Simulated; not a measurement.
# C₂H₃NO₂: single points with varied inputs, part 2 of 2

Gaussian basis; the settings change from run to run.

### Step 7. wB97M-V/cc-pVTZ

This run has the search for lower states set to light.

in.yaml reads:

```yaml
crystal:
  periodic: [false, false, false]
  atoms:
    - {symbol: N, position_ang: [-1.542372, -0.012698, 2.297914]}
    - {symbol: C, position_ang: [-1.155694, 0.240559, 1.239295]}
    - {symbol: O, position_ang: [-0.734398, 0.537233, 0.066869]}
    - {symbol: C, position_ang: [0.351814, -0.326914, -0.425225]}
    - {symbol: O, position_ang: [0.820423, 0.204103, -1.580556]}
    - {symbol: H, position_ang: [-0.081415, -1.303237, -0.641472]}
    - {symbol: H, position_ang: [1.090221, -0.386200, 0.381109]}
    - {symbol: H, position_ang: [1.343421, 0.990054, -1.393736]}
basis:
  gaussian: {orbitals: cc-pVTZ}
hamiltonian: {xc: {name: wB97M-V}}
scf: {lower_state_search: light}
output: {forces: true}
```

Command:

```bash
$ dft run in.yaml --threads 2 --pin off --events-out ev --progress --plain --max-ram 4352MiB
```

What it wrote:

```text
Functional definition: wB97M-V
  name "wB97M-V"
  cite "Mardirossian & Head-Gordon, J. Chem. Phys. 144, 214110 (2016) doi:10.1063/1.4952647"
  cite "Becke, J. Chem. Phys. 107, 8554 (1997) doi:10.1063/1.475007"
  cite "Vydrov & Van Voorhis, J. Chem. Phys. 133, 244103 (2010) doi:10.1063/1.3521275"
  # Of w^i u^j: cxij and so on, Table III.
  parameter omega = 0.3/bohr
  parameter cx = 0.15
  parameter cx01 = 1.007
  parameter cx10 = 0.259
  parameter css00 = 0.443
  parameter css04 = -1.437
  parameter css10 = -4.535
  parameter css20 = -3.390
  parameter css43 = 4.278
  parameter cos00 = 1.000
  parameter cos10 = 1.358
  parameter cos20 = 2.924
  parameter cos21 = -8.812
  parameter cos60 = -1.390
  parameter cos61 = 9.142
  parameter b = 6.0
  parameter c = 0.01
  gx(w, u) = 1 - cx + cx01*u + cx10*w
  gss(w, u) = css00 + css04*u^4 + css10*w + css20*w^2 + css43*w^4*u^3
  gos(w, u) = cos00 + cos10*w + (cos20 + cos21*u)*w^2 + (cos60 + cos61*u)*w^6
  exchange = spin_sum(e_x_unif_sr(omega)*gx(b97_w, b97_u_x)) + cx*exact_x_sr(omega) + exact_x_lr(omega)
  correlation = spin_sum(e_c_pw_mod_same_spin*gss(b97_w, b97_u_same))
      + integral(e_c_pw_mod_opposite_spin*gos(b97_w_opposite, b97_u_opposite)) + vv10(b, c)
1017 factors; their error is unknown
222 factors; integrals over basis functions are off by at most 1.4e-5 eV
mean field evaluation 1: about -7700.1062 eV, gradient 5.7e1 eV
mean field evaluation 2: about -7697.4166 eV, gradient 7.0e1 eV
mean field evaluation 4: about -7705.8492 eV, gradient 3.9e0 eV
mean field evaluation 8: about -7705.8799 eV, gradient 3.8e-2 eV
mean field evaluation 16: about -7705.8631 eV, gradient 2.1e-4 eV
mean field -7705.86312179 eV, -283.1852465040 hartree, gradient 4.4e-5 eV, S^2 0.000000; 0 other end points of the search recorded, 0 dependent functions left out
the calculation of the forces begins
reference -7705.86315770 eV, -283.1852478237 hartree; 19, 19 occupied and 173, 173 virtual orbitals, 1017 factors
Total energy: -7705.86315770 eV, -283.1852478237 hartree
Atom 0 at    -1.542372    -0.012698     2.297914 Å, force     0.082983     0.038503    -0.202888 eV/Å
Atom 1 at    -1.155694     0.240559     1.239295 Å, force    -0.213277    -0.161129     0.612928 eV/Å
Atom 2 at    -0.734398     0.537233     0.066869 Å, force     0.061490     0.204767    -0.410173 eV/Å
Atom 3 at     0.351814    -0.326914    -0.425225 Å, force     0.013436    -0.279054     0.289145 eV/Å
Atom 4 at     0.820423     0.204103    -1.580556 Å, force     0.093809     0.116636    -0.257394 eV/Å
Atom 5 at    -0.081415    -1.303237    -0.641472 Å, force     0.047489     0.092203     0.027407 eV/Å
Atom 6 at     1.090221    -0.386200     0.381109 Å, force    -0.073901     0.001060    -0.078258 eV/Å
Atom 7 at     1.343421     0.990054    -1.393736 Å, force    -0.012030    -0.012986     0.019233 eV/Å
Dipole moment:     0.680304     0.051793    -0.541107 e Å
```

It took 12 s on 2 threads of Arm Neoverse V1, shared host; peak memory 0.49 GiB.

Largest force 0.669 eV/Å, dipole 4.18 D.

### Step 8. PBE-QIDH/def2-TZVP

in.yaml, as its differences from that of step 7:

```diff
@@ -12,5 +12,4 @@
 basis:
-  gaussian: {orbitals: cc-pVTZ}
-hamiltonian: {xc: {name: wB97M-V}}
-scf: {lower_state_search: light}
+  gaussian: {orbitals: def2-TZVP}
+hamiltonian: {xc: {name: PBE-QIDH}}
 output: {forces: true}
```

Same command.

What it wrote:

```text
Functional definition: PBE-QIDH
  name "PBE-QIDH"
  cite "Brémond, Sancho-García, Pérez-Jiménez & Adamo, J. Chem. Phys. 141, 031101 (2014) doi:10.1063/1.4890314"
  cite "Perdew, Burke & Ernzerhof, Phys. Rev. Lett. 77, 3865 (1996) doi:10.1103/PhysRevLett.77.3865"
  parameter a = 3^(-1/3)
  parameter c = 1/3
  exchange = (1 - a)*pbe_x + a*exact_x
  correlation = (1 - c)*pbe_c + c*(mp2_os + mp2_ss)
1161 factors; integrals over basis functions are off by at most 1.1e-3 eV
mean field evaluation 1: about -7684.0751 eV, gradient 4.9e1 eV
mean field evaluation 2: about -7684.3374 eV, gradient 4.9e1 eV
mean field evaluation 4: about -7688.6512 eV, gradient 8.2e0 eV
mean field evaluation 8: about -7688.8039 eV, gradient 6.7e-1 eV
mean field evaluation 16: about -7688.8052 eV, gradient 5.9e-4 eV
mean field -7688.80520842 eV, -282.5583797502 hartree, gradient 6.6e-6 eV, S^2 0.000000; 0 other end points of the search recorded, 0 dependent functions left out
5 core orbitals not correlated: weight in the atoms' cores, before any rotation towards them, 1.000 or more for the frozen orbitals, at most 0.000 for the correlated occupied ones
reference -7688.80521801 eV, -282.5583801024 hartree; 14, 14 occupied and 154, 154 virtual orbitals, 1161 factors
second order -29.60131290 eV of doubles, -0.00000000 eV of singles
the calculation of the forces begins
Total energy: -7698.67232231 eV, -282.9209894973 hartree
Atom 0 at    -1.542372    -0.012698     2.297914 Å, force    -0.037445    -0.029555     0.110313 eV/Å
Atom 1 at    -1.155694     0.240559     1.239295 Å, force     0.113745     0.010115    -0.211891 eV/Å
Atom 2 at    -0.734398     0.537233     0.066869 Å, force     0.173427    -0.124294    -0.069981 eV/Å
Atom 3 at     0.351814    -0.326914    -0.425225 Å, force    -0.100337     0.026292     0.087428 eV/Å
Atom 4 at     0.820423     0.204103    -1.580556 Å, force     0.044327     0.113121     0.205095 eV/Å
Atom 5 at    -0.081415    -1.303237    -0.641472 Å, force     0.062917     0.167952     0.033027 eV/Å
Atom 6 at     1.090221    -0.386200     0.381109 Å, force    -0.116260     0.027442    -0.136278 eV/Å
Atom 7 at     1.343421     0.990054    -1.393736 Å, force    -0.140373    -0.191074    -0.017713 eV/Å
Dipole moment:     0.693337     0.052223    -0.528256 e Å
```

Wall time 13 s (2 threads of Arm Neoverse V1, shared host); peak memory 0.55 GiB.

Largest force 0.241 eV/Å, dipole 4.19 D.

### Step 9. r2SCAN0/6-31G*

Set apart from the defaults: atoms shaken by 0.08 Å, D3(BJ) dispersion.

in.yaml reads:

```yaml
crystal:
  periodic: [false, false, false]
  atoms:
    - {symbol: N, position_ang: [-1.423446, -0.007227, 2.224365]}
    - {symbol: C, position_ang: [-1.207312, 0.166464, 1.175236]}
    - {symbol: O, position_ang: [-0.764012, 0.503720, 0.118062]}
    - {symbol: C, position_ang: [0.347309, -0.310945, -0.370853]}
    - {symbol: O, position_ang: [0.817484, 0.229330, -1.647755]}
    - {symbol: H, position_ang: [-0.162779, -1.243091, -0.529762]}
    - {symbol: H, position_ang: [1.192743, -0.232552, 0.330350]}
    - {symbol: H, position_ang: [1.362798, 1.145555, -1.404062]}
basis:
  gaussian: {orbitals: "6-31G*"}
hamiltonian: {xc: {name: r2SCAN0}, dispersion: d3bj}
```

The command is unchanged.

What it wrote:

```text
Warning: the engine holds no damping parameters fitted to this dispersion correction and functional, so the run takes those fitted to r2scan0 beside the three-body term, which d3bj leaves out (hamiltonian.dispersion, under Limitations)
Functional definition: r2SCAN0
  name "r2SCAN0"
  cite "Bursch, Neugebauer, Ehlert & Grimme, J. Chem. Phys. 156, 134105 (2022) doi:10.1063/5.0086040"
  cite "Furness, Kaplan, Ning, Perdew & Sun, J. Phys. Chem. Lett. 11, 8208 (2020) doi:10.1021/acs.jpclett.0c02405"
  cite "Furness, Kaplan, Ning, Perdew & Sun, J. Phys. Chem. Lett. 11, 9248 (2020) doi:10.1021/acs.jpclett.0c03077"
  parent r2scan
  parameter a = 0.25
  parameter k0 = 0.174
  parameter k1 = 0.065
  parameter a1 = 4.9479
  exchange = (1 - a)*r2scan_x(k0 = k0, k1 = k1, a1 = a1) + a*exact_x
  correlation = r2scan_c
935 factors; their error is unknown
mean field evaluation 1: about -7692.3802 eV, gradient 5.6e1 eV
mean field evaluation 2: about -7685.0068 eV, gradient 8.1e1 eV
mean field evaluation 4: about -7698.2536 eV, gradient 4.0e0 eV
mean field evaluation 8: about -7698.2763 eV, gradient 2.3e-1 eV
mean field -7698.27635838 eV, -282.9064380915 hartree, gradient 3.5e-5 eV, S^2 0.000000; 0 other end points of the search recorded, 0 dependent functions left out
reference -7698.27636239 eV, -282.9064382389 hartree; 19, 19 occupied and 62, 62 virtual orbitals, 935 factors
Total energy: -7698.31438472 eV, -282.9078355335 hartree
```

Run time: 2.2 s. Hardware: 2 threads of Arm Neoverse V1, shared host.

### Step 10. RPA/def2-TZVP

Options: a point charge of -1.00 e beside it.

in.yaml reads:

```yaml
crystal:
  periodic: [false, false, false]
  atoms:
    - {symbol: N, position_ang: [-1.542372, -0.012698, 2.297914]}
    - {symbol: C, position_ang: [-1.155694, 0.240559, 1.239295]}
    - {symbol: O, position_ang: [-0.734398, 0.537233, 0.066869]}
    - {symbol: C, position_ang: [0.351814, -0.326914, -0.425225]}
    - {symbol: O, position_ang: [0.820423, 0.204103, -1.580556]}
    - {symbol: H, position_ang: [-0.081415, -1.303237, -0.641472]}
    - {symbol: H, position_ang: [1.090221, -0.386200, 0.381109]}
    - {symbol: H, position_ang: [1.343421, 0.990054, -1.393736]}
basis:
  gaussian: {orbitals: def2-TZVP, point_charges: [{charge: -1.00, position_ang: [5.188, 0.620, -0.778]}]}
hamiltonian: {xc: {name: PBE}}
correlation: {method: rpa}
```

The command is unchanged.

What it wrote:

```text
Functional definition: PBE
  name "PBE"
  cite "Perdew, Burke & Ernzerhof, Phys. Rev. Lett. 77, 3865 (1996) doi:10.1103/PhysRevLett.77.3865"
  parent pbe
  parameter kappa = 0.804
  parameter beta = 0.06672455060314922
  exchange = pbe_x(kappa = kappa, mu = beta*pi^2/3)
  correlation = pbe_c(beta = beta)
1161 factors; integrals over basis functions are off by at most 1.1e-3 eV
mean field evaluation 1: about -7689.8889 eV, gradient 7.7e1 eV
mean field evaluation 2: about -7689.8830 eV, gradient 7.7e1 eV
mean field evaluation 4: about -7694.9855 eV, gradient 5.2e1 eV
mean field evaluation 8: about -7700.4699 eV, gradient 9.3e-1 eV
mean field evaluation 16: about -7700.4711 eV, gradient 2.9e-4 eV
mean field -7700.47106272 eV, -282.9870919883 hartree, gradient 1.3e-6 eV, S^2 0.000000; 0 other end points of the search recorded, 0 dependent functions left out
5 core orbitals not correlated: weight in the atoms' cores, before any rotation towards them, 1.000 or more for the frozen orbitals, at most 0.000 for the correlated occupied ones
reference -7665.20697890 eV, -281.6911608107 hartree; 14, 14 occupied and 154, 154 virtual orbitals, 1161 factors
Total energy: -7705.45461807 eV, -283.1702342693 hartree
```

It took 5 s on 2 threads of Arm Neoverse V1, shared host.

### Step 11. The runs in one table

| level | charge | multiplicity | geometry | functions | energy (eV) | time |
| --- | --- | --- | --- | --- | --- | --- |
| wPBEh/pcseg-2 | 0 | 1 | relaxed | 192 | -7700.628 | 19 s |
| wB97/6-31++G** | 0 | 1 | relaxed | 113 | -7704.376 | 5 s |
| PBE/aug-pcseg-2 | 0 | 1 | relaxed | 299 | -7700.237 | 7 s |
| B2PLYP/ANO-RCC-VTZP | 0 | 1 | shaken | 192 | -7707.849 | 13 s |
| SPW92/def2-TZVP | -1 | 2 | scaled | 173 | -7649.115 | 7 s |
| wB97M-V/cc-pVTZ | 0 | 1 | relaxed | 192 | -7705.863 | 12 s |
| PBE-QIDH/def2-TZVP | 0 | 1 | relaxed | 173 | -7698.672 | 13 s |
| r2SCAN0/6-31G* | 0 | 1 | shaken | 81 | -7698.314 | 2.2 s |
| RPA/def2-TZVP | 0 | 1 | relaxed, point charge | 173 | -7705.455 | 5 s |

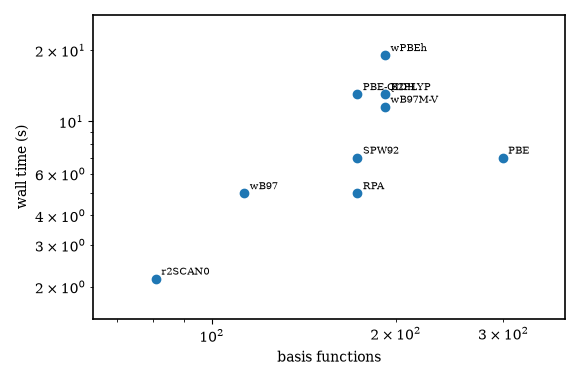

Wall time against the number of basis functions (shared host).

### Step 12. Summary of results

What follows sums up all 2 parts.

| quantity | value |
| --- | --- |
| runs | 9 |
| quickest | r2SCAN0/6-31G*, 2.2 s |
| slowest | wPBEh/pcseg-2, 19 s |
| spread of total energies, same state and geometry | 7.2 eV |
| dipole, same state and geometry | 4.16 to 4.21 D |

What this shows: Run time spans a factor of 9, from r2SCAN0/6-31G* to wPBEh/pcseg-2. The jobs differ in tasks and options as well as level. Total energies at one charge and spin differ by 7 eV between levels, so only differences within one level mean anything. At the PBE0-D4/def2-TZVP geometry and in the same state, runs without warnings or point charges leave forces up to 1.69 eV/Å (PBE/aug-pcseg-2). At that geometry and state the dipole changes by 1 % between the lowest and highest value.
